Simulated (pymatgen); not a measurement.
# Powder pattern of YbCu₂Si₂

YbCu₂Si₂ is tetragonal, space group I4/mmm (No. 139). This is a computed pattern, not a measured one: kinematic neutron intensities for neutrons of 1 Å from 1° to 55°, with the atoms at rest, nuclear scattering alone. Lines under 0.5 % of the strongest are left out.

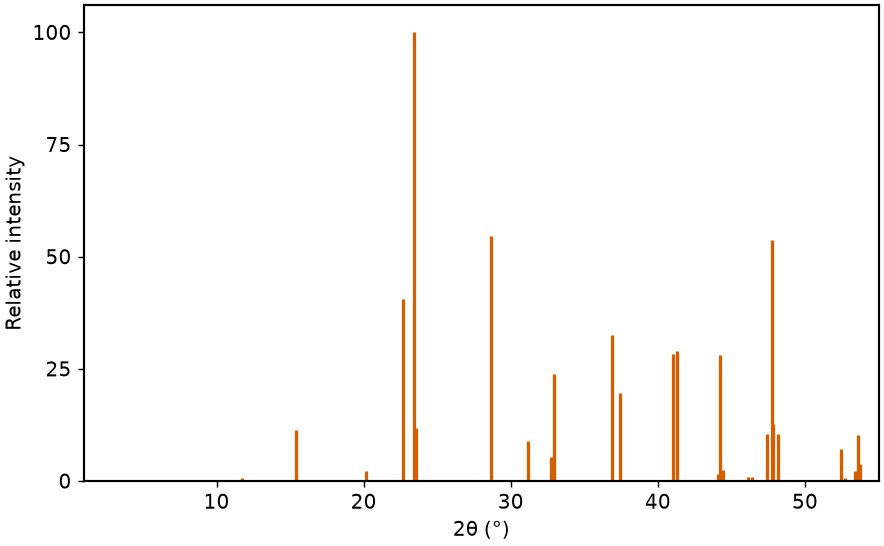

**Which spacing of lattice planes gives the strongest line?** d = λ / (2 sin θ) = 1.0000 / (2 × sin 11.695°) = 2.467 Å; the planes are (112).

**Where would the line at 44.23° stand with neutrons of 1.54 Å?** The spacing stays at 1.328 Å, so sin θ = 1.54 / (2 × 1.328) = 0.5798 and 2θ = 70.9°.

**(200) stands at 28.69° and (004) at 23.54°. What are a and c of this tetragonal cell?** (200) gives a = d√(h² + k²) = 2.018 × 2.000 = 4.04 Å; (004) gives c = 4d = 4 × 2.451 = 9.80 Å.

The run (pymatgen, neutron powder pattern, YbCu2Si2) took 1.5 s on 1 thread of Arm Neoverse V1, shared host.
